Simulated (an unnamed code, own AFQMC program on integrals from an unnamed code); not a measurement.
# SnH4 (singlet): quantum Monte Carlo beside coupled cluster at distance Sn1–H5 = 4.510 Å, def2-SVP

Aim: compute SnH4 (singlet) with auxiliary-field quantum Monte Carlo on the same integrals as coupled cluster, and set the energies side by side.

The runs use the unnamed code, Gaussian basis, and an in-house AFQMC program on its integrals; all values are calculated; def2-SVP, frozen cores.

The runs, in order: PBE (unrestricted); r2SCAN (unrestricted); PBE0 (unrestricted); B3LYP (unrestricted); wB97M-V (unrestricted); B2PLYP (unrestricted); CCSD(T) on RHF; CCSDT(Q) on RHF; Phaseless AFQMC, CISD trial on RHF; Phaseless AFQMC, single-determinant trial on RHF; UHF; CCSD(T) on UHF; CCSDT(Q) on UHF; Phaseless AFQMC, single-determinant trial on UHF.

14 further runs of the same task are left out: 3 that didn't finish, 11 set aside as unsound or not needed. Runs told in other sessions of the task aren't counted.

## 1. The geometry

The geometry derives from a PBE0/def2-TZVP stationary point (not a proven minimum). One bond is set to the value named and the two fragments are kept rigid. No spin-orbit coupling is included. Elements past krypton take def2 core potentials.

5 atoms, charge 0, spin multiplicity 1.

Atoms are counted from 1 here; the program's logs count them from 0.

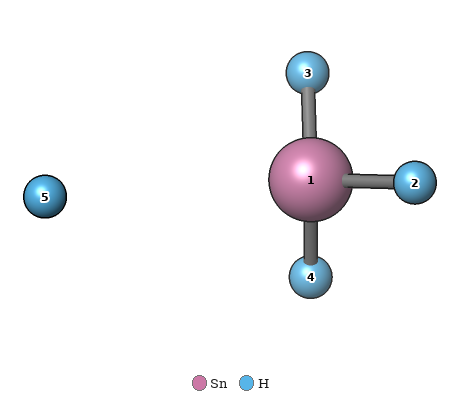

The structure; tin pink, hydrogen blue; atoms are numbered from 1 in the order of the file.

## 2. PBE (unrestricted)

File in.yaml:

```yaml
crystal:
  periodic: [false, false, false]
  atoms:
    - {symbol: Sn, position_ang: [-0.013371, 0.013356, 0.013186]}
    - {symbol: H, position_ang: [0.965406, 1.000521, 0.998314]}
    - {symbol: H, position_ang: [-1.002343, -0.966514, 0.995411]}
    - {symbol: H, position_ang: [-0.991765, 0.993571, -0.979236]}
    - {symbol: H, position_ang: [2.603431, -2.600587, -2.567463]}
basis:
  gaussian: {orbitals: def2-SVP}
magnetization: {spin_polarized: true, initial_magnetization: 0}
hamiltonian: {xc: {name: PBE}}
output: {orbitals: {seedname: orbitals}}
```

Command:

```bash
> dft run in.yaml --threads 1 --pin off --events-out ev --progress --plain --max-ram 1382MiB
```

Log:

```text
Functional definition: PBE
  name "PBE"
  cite "Perdew, Burke & Ernzerhof, Phys. Rev. Lett. 77, 3865 (1996) doi:10.1103/PhysRevLett.77.3865"
  parent pbe
  parameter kappa = 0.804
  parameter beta = 0.06672455060314922
  exchange = pbe_x(kappa = kappa, mu = beta*pi^2/3)
  correlation = pbe_c(beta = beta)
523 factors; their error is unknown
mean field evaluation 1: about -5884.8264 eV, gradient 1.7e1 eV
mean field evaluation 2: about -5877.4722 eV, gradient 2.5e1 eV
mean field evaluation 4: about -5883.2787 eV, gradient 1.7e1 eV
mean field evaluation 8: about -5890.7072 eV, gradient 1.1e-1 eV
mean field evaluation 16: about -5891.6049 eV, gradient 1.3e0 eV
mean field evaluation 32: about -5891.6626 eV, gradient 1.0e-2 eV
mean field -5891.66256416 eV, -216.5146057204 hartree, gradient 7.6e-6 eV, S^2 0.992311; 3 other end points of the search recorded, 0 dependent functions left out
reference -5891.66261047 eV, -216.5146074225 hartree; 13, 13 occupied and 33, 33 virtual orbitals, 523 factors
Total energy: -5891.66261047 eV, -216.5146074225 hartree
```

Run time: 1.4 s. Hardware: 1 thread of Intel Xeon 6975P-C (Granite Rapids), shared host.

From the report: ⟨S²⟩ of the determinant 0.992 (pure singlet: 0.00). The determinant of PBE (⟨S²⟩ 0.99) is far from a pure spin state, so its energy mixes those of several spin states; that is harmless only where they are near-degenerate.

## 3. r2SCAN (unrestricted)

Changes to in.yaml since step 2:

```diff
@@ -11,3 +11,2 @@
 magnetization: {spin_polarized: true, initial_magnetization: 0}
-hamiltonian: {xc: {name: PBE}}
-output: {orbitals: {seedname: orbitals}}
+hamiltonian: {xc: {name: r2SCAN}}
```

Same command.

Log:

```text
Functional definition: r2SCAN
  name "r2SCAN"
  cite "Furness, Kaplan, Ning, Perdew & Sun, J. Phys. Chem. Lett. 11, 8208 (2020) doi:10.1021/acs.jpclett.0c02405"
  cite "Furness, Kaplan, Ning, Perdew & Sun, J. Phys. Chem. Lett. 11, 9248 (2020) doi:10.1021/acs.jpclett.0c03077"
  parent r2scan
  parameter k0 = 0.174
  parameter k1 = 0.065
  parameter a1 = 4.9479
  exchange = r2scan_x(k0 = k0, k1 = k1, a1 = a1)
  correlation = r2scan_c
523 factors; their error is unknown
mean field evaluation 1: about -5887.8012 eV, gradient 1.5e1 eV
mean field evaluation 2: about -5880.5459 eV, gradient 2.3e1 eV
mean field evaluation 4: about -5886.8683 eV, gradient 1.4e1 eV
mean field evaluation 8: about -5892.9175 eV, gradient 9.2e-2 eV
mean field evaluation 16: about -5894.2082 eV, gradient 4.1e-1 eV
mean field evaluation 32: about -5894.2153 eV, gradient 5.3e-3 eV
mean field -5894.21530997 eV, -216.6084173987 hartree, gradient 2.6e-5 eV, S^2 0.987575; 3 other end points of the search recorded, 0 dependent functions left out
reference -5894.21532547 eV, -216.6084179684 hartree; 13, 13 occupied and 33, 33 virtual orbitals, 523 factors
Total energy: -5894.21532547 eV, -216.6084179684 hartree
```

Run time: 2.6 s. Hardware: 1 thread of Intel Xeon 6975P-C (Granite Rapids), shared host.

From the report: ⟨S²⟩ of the determinant 0.988 (pure singlet: 0.00). The determinant of r2SCAN (⟨S²⟩ 0.99) is far from a pure spin state, so its energy mixes those of several spin states; that is harmless only where they are near-degenerate.

## 4. PBE0 (unrestricted)

Changes to in.yaml since step 3:

```diff
@@ -11,2 +11,3 @@
 magnetization: {spin_polarized: true, initial_magnetization: 0}
-hamiltonian: {xc: {name: r2SCAN}}
+hamiltonian: {xc: {name: PBE0}}
+output: {orbitals: {seedname: orbitals}}
```

Same command.

Log (excerpt; [...] marks lines left out):

```text
Functional definition: PBE0
  name "PBE0"
  cite "Adamo & Barone, J. Chem. Phys. 110, 6158 (1999) doi:10.1063/1.478522"
  cite "Perdew, Burke & Ernzerhof, Phys. Rev. Lett. 77, 3865 (1996) doi:10.1103/PhysRevLett.77.3865"
  parent pbe
[...]
547 factors; integrals over basis functions are off by at most 4.5e-4 eV
[...]
mean field -5892.14666518 eV, -216.5323961050 hartree, gradient 2.2e-5 eV, S^2 0.995184; 3 other end points of the search recorded, 0 dependent functions left out
reference -5892.14669992 eV, -216.5323973816 hartree; 13, 13 occupied and 33, 33 virtual orbitals, 547 factors
Total energy: -5892.14669992 eV, -216.5323973816 hartree
```

It took 1.7 s on 1 thread of Intel Xeon 6975P-C (Granite Rapids), shared host.

From the report: ⟨S²⟩ of the determinant 0.995 (pure singlet: 0.00). The determinant of PBE0 (⟨S²⟩ 1.00) is far from a pure spin state, so its energy mixes those of several spin states; that is harmless only where they are near-degenerate.

## 5. B3LYP (unrestricted)

Changes to in.yaml since step 4:

```diff
@@ -11,3 +11,2 @@
 magnetization: {spin_polarized: true, initial_magnetization: 0}
-hamiltonian: {xc: {name: PBE0}}
-output: {orbitals: {seedname: orbitals}}
+hamiltonian: {xc: {name: B3LYP}}
```

The command is unchanged.

Log (excerpt; [...] marks lines left out):

```text
Functional definition: B3LYP
  name "B3LYP"
  cite "Stephens, Devlin, Chabalowski & Frisch, J. Phys. Chem. 98, 11623 (1994) doi:10.1021/j100096a001"
  cite "Becke, Phys. Rev. A 38, 3098 (1988) doi:10.1103/PhysRevA.38.3098"
  cite "Lee, Yang & Parr, Phys. Rev. B 37, 785 (1988) doi:10.1103/PhysRevB.37.785"
  cite "Vosko, Wilk & Nusair, Can. J. Phys. 58, 1200 (1980) doi:10.1139/p80-159"
[...]
547 factors; integrals over basis functions are off by at most 4.5e-4 eV
[...]
mean field -5894.25738433 eV, -216.6099636031 hartree, gradient 8.9e-5 eV, S^2 0.987980; 3 other end points of the search recorded, 0 dependent functions left out
reference -5894.25766217 eV, -216.6099738132 hartree; 13, 13 occupied and 33, 33 virtual orbitals, 547 factors
Total energy: -5894.25766217 eV, -216.6099738132 hartree
```

It took 1.8 s on 1 thread of Intel Xeon 6975P-C (Granite Rapids), shared host.

From the report: ⟨S²⟩ of the determinant 0.988 (pure singlet: 0.00). The determinant of B3LYP (⟨S²⟩ 0.99) is far from a pure spin state, so its energy mixes those of several spin states; that is harmless only where they are near-degenerate.

## 6. wB97M-V (unrestricted)

Changes to in.yaml since step 5:

```diff
@@ -11,2 +11,3 @@
 magnetization: {spin_polarized: true, initial_magnetization: 0}
-hamiltonian: {xc: {name: B3LYP}}
+hamiltonian: {xc: {name: wB97M-V}}
+output: {orbitals: {seedname: orbitals}}
```

The command is unchanged.

Log (excerpt; [...] marks lines left out):

```text
Functional definition: wB97M-V
  name "wB97M-V"
  cite "Mardirossian & Head-Gordon, J. Chem. Phys. 144, 214110 (2016) doi:10.1063/1.4952647"
  cite "Becke, J. Chem. Phys. 107, 8554 (1997) doi:10.1063/1.475007"
  cite "Vydrov & Van Voorhis, J. Chem. Phys. 133, 244103 (2010) doi:10.1063/1.3521275"
  # Of w^i u^j: cxij and so on, Table III.
[...]
  gx(w, u) = 1 - cx + cx01*u + cx10*w
  gss(w, u) = css00 + css04*u^4 + css10*w + css20*w^2 + css43*w^4*u^3
  gos(w, u) = cos00 + cos10*w + (cos20 + cos21*u)*w^2 + (cos60 + cos61*u)*w^6
[...]
      + integral(e_c_pw_mod_opposite_spin*gos(b97_w_opposite, b97_u_opposite)) + vv10(b, c)
547 factors; integrals over basis functions are off by at most 4.5e-4 eV
167 factors; integrals over basis functions are off by at most 4.7e-5 eV
[...]
mean field -5890.09255524 eV, -216.4569089571 hartree, gradient 1.3e-5 eV, S^2 0.995171; 3 other end points of the search recorded, 0 dependent functions left out
reference -5890.09260184 eV, -216.4569106694 hartree; 13, 13 occupied and 33, 33 virtual orbitals, 547 factors
Total energy: -5890.09260184 eV, -216.4569106694 hartree
```

Wall time 14 s (1 thread of Intel Xeon 6975P-C (Granite Rapids), shared host).

From the report: ⟨S²⟩ of the determinant 0.995 (pure singlet: 0.00). The determinant of wB97M-V (⟨S²⟩ 1.00) is far from a pure spin state, so its energy mixes those of several spin states; that is harmless only where they are near-degenerate.

## 7. B2PLYP (unrestricted)

Changes to in.yaml since step 6:

```diff
@@ -11,3 +11,3 @@
 magnetization: {spin_polarized: true, initial_magnetization: 0}
-hamiltonian: {xc: {name: wB97M-V}}
-output: {orbitals: {seedname: orbitals}}
+hamiltonian: {xc: {name: B2PLYP}}
+correlation: {electrons: outside_noble_gas}
```

Same command.

Log (excerpt; [...] marks lines left out):

```text
Functional definition: B2PLYP
  name "B2PLYP"
  cite "Grimme, J. Chem. Phys. 124, 034108 (2006) doi:10.1063/1.2148954"
  cite "Becke, Phys. Rev. A 38, 3098 (1988) doi:10.1103/PhysRevA.38.3098"
  cite "Lee, Yang & Parr, Phys. Rev. B 37, 785 (1988) doi:10.1103/PhysRevB.37.785"
[...]
547 factors; integrals over basis functions are off by at most 4.5e-4 eV
[...]
mean field -5883.29700793 eV, -216.2071771995 hartree, gradient 2.5e-6 eV, S^2 0.994435; 2 other end points of the search recorded, 0 dependent functions left out
9 core orbitals not correlated: weight in the atoms' cores, before any rotation towards them, 0.998 or more for the frozen orbitals, at most 0.001 for the correlated occupied ones
reference -5883.29718332 eV, -216.2071836450 hartree; 4, 4 occupied and 33, 33 virtual orbitals, 547 factors
second order -2.81572310 eV of doubles, -0.00000000 eV of singles
Total energy: -5884.05742856 eV, -216.2351221422 hartree
```

It took 1.8 s on 1 thread of Intel Xeon 6975P-C (Granite Rapids), shared host.

From the report: ⟨S²⟩ of the determinant 0.994 (pure singlet: 0.00). The determinant of B2PLYP (⟨S²⟩ 0.99) is far from a pure spin state, so its energy mixes those of several spin states; that is harmless only where they are near-degenerate.

## 8. CCSD(T) on RHF

Changes to in.yaml since step 7:

```diff
@@ -10,4 +10,3 @@
   gaussian: {orbitals: def2-SVP}
-magnetization: {spin_polarized: true, initial_magnetization: 0}
-hamiltonian: {xc: {name: B2PLYP}}
-correlation: {electrons: outside_noble_gas}
+magnetization: {spin_polarized: false}
+correlation: {method: ccsd_t, electrons: outside_noble_gas, hamiltonian_folder: ham}
```

Same command.

Log (excerpt; [...] marks lines left out):

```text
Functional definition: HF
  name "HF"
  cite "Fock, Z. Phys. 61, 126 (1930) doi:10.1007/BF01340294"
  parent pbe
[...]
547 factors; integrals over basis functions are off by at most 4.5e-4 eV
[...]
mean field -5861.54287872 eV, -215.4077276965 hartree, gradient 3.5e-6 eV, S^2 0.000000; 3 other end points of the search recorded, 0 dependent functions left out; unrestricted orbitals would lower it
[...]
determinant -5861.54287872 eV, -215.4077276965 hartree, with singles and doubles -5867.05564491 eV, -215.6103181174 hartree
determinant -5860.34036383 eV, -215.3635360893 hartree, with singles and doubles -5866.44186988 eV, -215.5877623009 hartree
determinant -5859.34242383 eV, -215.3268624707 hartree, with no singles and doubles
[...]
unrestricted determinant -5865.08523872 eV, -215.5379070254 hartree, S^2 0.9991
9 core orbitals not correlated: weight in the atoms' cores, before any rotation towards them, 0.999 or more for the frozen orbitals, at most 0.001 for the correlated occupied ones
reference -5861.54287872 eV, -215.4077276965 hartree; 4, 4 occupied and 33, 33 virtual orbitals, 547 factors
second order -4.18434030 eV of doubles, -0.00000000 eV of singles
cycle   1  -3.95184870 eV  change    -1.2e0 eV  update   1.6e-1
[...]
cycle  19  -6.14824547 eV  change    3.4e-6 eV  update   4.3e-7
perturbative correction -0.53118893 eV, -0.0195208330 hartree
WARN: these amplitudes may be one of several solutions (largest doubles amplitude 0.85, level shift 6.35 eV)
Total energy: -5868.22231312 eV, -215.6531923832 hartree
```

It took 1.1 s on 1 thread of Intel Xeon 6975P-C (Granite Rapids), shared host.

From the report: correlation -6.6794 eV; T1 0.093; largest double amplitude 0.85. The report flags that the cluster equations may have other roots.

This run also writes the integrals to the folder ham.

## 9. CCSDT(Q) on RHF

Changes to in.yaml since step 8:

```diff
@@ -11,2 +11,2 @@
 magnetization: {spin_polarized: false}
-correlation: {method: ccsd_t, electrons: outside_noble_gas, hamiltonian_folder: ham}
+correlation: {method: ccsdt_q, electrons: outside_noble_gas}
```

Same command.

Log (excerpt; [...] marks lines left out):

```text
Functional definition: HF
  name "HF"
  cite "Fock, Z. Phys. 61, 126 (1930) doi:10.1007/BF01340294"
  parent pbe
[...]
945 factors; integrals over basis functions are off by at most 2.2e-7 eV
[...]
mean field -5861.54295826 eV, -215.4077306194 hartree, gradient 9.2e-6 eV, S^2 0.000000; 3 other end points of the search recorded, 0 dependent functions left out; unrestricted orbitals would lower it
[...]
determinant -5861.54295826 eV, -215.4077306194 hartree, with singles and doubles -5867.05572834 eV, -215.6103211832 hartree
determinant -5860.34044360 eV, -215.3635390209 hartree, with singles and doubles -5866.44195388 eV, -215.5877653878 hartree
determinant -5859.34250311 eV, -215.3268653843 hartree, with no singles and doubles
[...]
unrestricted determinant -5865.08532145 eV, -215.5379100656 hartree, S^2 0.9991
9 core orbitals not correlated: weight in the atoms' cores, before any rotation towards them, 0.999 or more for the frozen orbitals, at most 0.001 for the correlated occupied ones
reference -5861.54295826 eV, -215.4077306194 hartree; 4, 4 occupied and 33, 33 virtual orbitals, 945 factors
second order -4.18436643 eV of doubles, -0.00000000 eV of singles
cycle   1  -3.95185880 eV  change    -1.2e0 eV  update   1.6e-1
[...]
cycle  21  -6.49431512 eV  change    1.2e-7 eV  update   1.2e-7
perturbative correction -0.02657469 eV, -0.0009766017 hartree
WARN: these amplitudes may be one of several solutions (largest doubles amplitude 0.91, level shift 6.35 eV)
Total energy: -5868.06384807 eV, -215.6473688999 hartree
```

It took 4.3 s on 1 thread of Intel Xeon 6975P-C (Granite Rapids), shared host.

From the report: correlation -6.5209 eV; T1 0.093; largest double amplitude 0.91. The report flags that the cluster equations may have other roots.

## 10. Phaseless AFQMC, CISD trial on RHF

It reads the integrals that the CCSD(T) run on this determinant wrote.

Command:

```bash
> afqmc ham --method phaseless --trial cisd --walkers 60 --populations 1 --least-time 40 --time-step 0.005 --steps-per-block 50 --equilibration-blocks 40 --max-blocks 300 --target-error 0.00068 --factor-cut 1e-05 --seed 1687 --release-times 0.24,0.51,0.99,1.62,2.4 --release-step 0.03 --release-every 4 --taylor-order 6
```

Log:

```text
orbitals 37  electrons 4 4  factors 286 of 547
reference energy -215.40772770 Eh
CCSD correlation -0.22594394 Eh in 13 cycles, weight of the determinant in the CISD state 0.5332
energy of the start -215.633672 Eh
 block  time / (1/Eh)  mean weight  energy / Eh
     1     0.250  1.0007  -215.630474
     2     0.500  1.0017  -215.630679
     3     0.750  0.9998  -215.632178
     4     1.000  1.0018  -215.631074
     5     1.250  0.9989  -215.632189
     6     1.500  0.9983  -215.632714
     7     1.750  1.0008  -215.634409
     8     2.000  0.9990  -215.635623
     9     2.250  0.9991  -215.636299
    10     2.500  1.0002  -215.635813
    17     4.250  1.0000  -215.646245
    25     6.250  1.0007  -215.643582
    33     8.250  0.9985  -215.646610
    41    10.250  0.9979  -215.647754
    49    12.250  0.9997  -215.639515
    57    14.250  0.9998  -215.634219
    65    16.250  0.9984  -215.647946
    73    18.250  0.9990  -215.647082
    81    20.250  0.9986  -215.646879
    89    22.250  0.9996  -215.637707
    97    24.250  0.9992  -215.642395
   105    26.250  0.9997  -215.659216
   113    28.250  1.0001  -215.633991
   121    30.250  0.9998  -215.646572
   129    32.250  0.9994  -215.645865
   137    34.250  0.9993  -215.636525
   145    36.250  1.0003  -215.636907
   153    38.250  0.9996  -215.635874
   161    40.250  1.0003  -215.659895
   169    42.250  1.0002  -215.643379
   177    44.250  1.0013  -215.627360
   185    46.250  1.0008  -215.657236
   193    48.250  1.0014  -215.643482
   201    50.250  0.9998  -215.633438
   209    52.250  0.9987  -215.638860
   217    54.250  0.9998  -215.633660
   225    56.250  1.0007  -215.630869
   233    58.250  0.9996  -215.647058
   241    60.250  1.0000  -215.639846
   249    62.250  1.0025  -215.645214
   257    64.250  0.9988  -215.632753
   265    66.250  0.9983  -215.646421
   273    68.250  1.0019  -215.631620
   281    70.250  0.9987  -215.638238
   289    72.250  0.9991  -215.649965
   297    74.250  1.0002  -215.639695
   305    76.250  1.0012  -215.648981
   313    78.250  0.9984  -215.636012
   321    80.250  1.0005  -215.639581
   329    82.250  1.0012  -215.629749
   337    84.250  0.9992  -215.636672
blocks merged  error / Eh  count
     1  0.000445  300
     2  0.000541  150
     4  0.000686  75
     8  0.000722  37
    16  0.000855  18
    32  0.000712  9
released: time / (1/Eh)  energy / Eh  error  mean overlap
  0.24  -215.640531  0.001221  1.0135
  0.51  -215.640652  0.001295  1.0231
  0.99  -215.642352  0.001262  1.0123
  1.62  -215.644598  0.001080  1.0056
  2.40  -215.643175  0.001020  1.0235
energy -215.641638 +/- 0.000855 Eh
```

Energy -5867.9079 ± 0.0233 eV. Caveats: constraint bias not in the error; other roots.

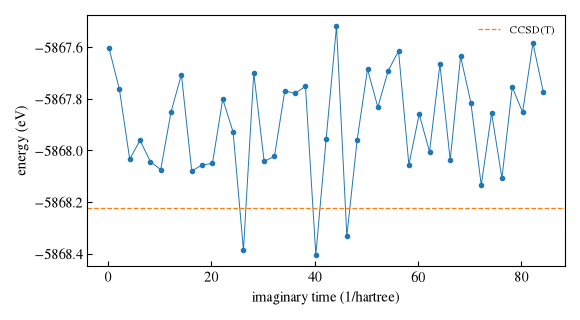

Block energies along the walk.

## 11. Phaseless AFQMC, single-determinant trial on RHF

It reads the integrals that the CCSD(T) run on this determinant wrote.

Command:

```bash
> afqmc ham --method phaseless --trial hf --walkers 120 --populations 1 --least-time 40 --time-step 0.005 --steps-per-block 20 --equilibration-blocks 160 --max-blocks 600 --target-error 0.00204 --factor-cut 1e-05 --seed 2529 --taylor-order 6
```

Log:

```text
orbitals 37  electrons 4 4  factors 286 of 547
reference energy -215.40772770 Eh
CCSD correlation -0.22594394 Eh in 13 cycles, weight of the determinant in the CISD state 0.5332
energy of the start -215.407728 Eh
 block  time / (1/Eh)  mean weight  energy / Eh
     1     0.100  0.9995  -215.430267
     2     0.200  1.0003  -215.448453
     3     0.300  1.0006  -215.462602
     4     0.400  1.0001  -215.474405
     5     0.500  1.0002  -215.483038
     6     0.600  1.0015  -215.490175
     7     0.700  1.0000  -215.495265
     8     0.800  0.9995  -215.501915
     9     0.900  1.0009  -215.508371
    10     1.000  1.0000  -215.509878
    20     2.000  0.9997  -215.545733
    39     3.900  0.9984  -215.566674
    58     5.800  0.9984  -215.577655
    77     7.700  0.9996  -215.587125
    96     9.600  0.9997  -215.581923
   115    11.500  1.0010  -215.599031
   134    13.400  1.0010  -215.594375
   153    15.300  1.0013  -215.603164
   172    17.200  1.0008  -215.654198
   191    19.100  0.9990  -215.602064
   210    21.000  1.0035  -215.688511
   229    22.900  0.9995  -215.560669
   248    24.800  0.9999  -215.582374
   267    26.700  1.0008  -215.581345
   286    28.600  0.9997  -215.554148
   305    30.500  0.9993  -215.591399
   324    32.400  1.0007  -215.595023
   343    34.300  1.0003  -215.562959
   362    36.200  0.9993  -215.566436
   381    38.100  1.0000  -215.581604
   400    40.000  0.9985  -215.565315
   419    41.900  1.0004  -215.597190
   438    43.800  0.9990  -215.631089
   457    45.700  0.9995  -215.585415
   476    47.600  0.9992  -215.572308
   495    49.500  1.0007  -215.600705
   514    51.400  1.0021  -215.614168
   533    53.300  0.9995  -215.592211
   552    55.200  0.9991  -215.565780
   571    57.100  1.0004  -215.581597
   590    59.000  0.9994  -215.589114
   609    60.900  0.9996  -215.598403
   628    62.800  1.0023  -215.606575
   647    64.700  0.9985  -215.567884
   666    66.600  1.0004  -215.560371
   685    68.500  0.9999  -215.607599
   704    70.400  1.0012  -215.584417
   723    72.300  1.0010  -215.567905
   742    74.200  1.0004  -215.597549
blocks merged  error / Eh  count
     1  0.001112  600
     2  0.001442  300
     4  0.001880  150
     8  0.002434  75
    16  0.003205  37
    32  0.002734  18
    64  0.003142  9
energy -215.590543 +/- 0.003205 Eh
```

Energy -5866.5175 ± 0.0872 eV. Caveats: constraint bias not in the error; error above the target; other roots.

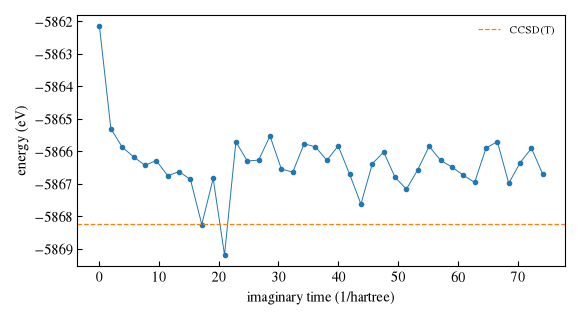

Block energies along the walk.

(Part 1 of 2 ends here.)
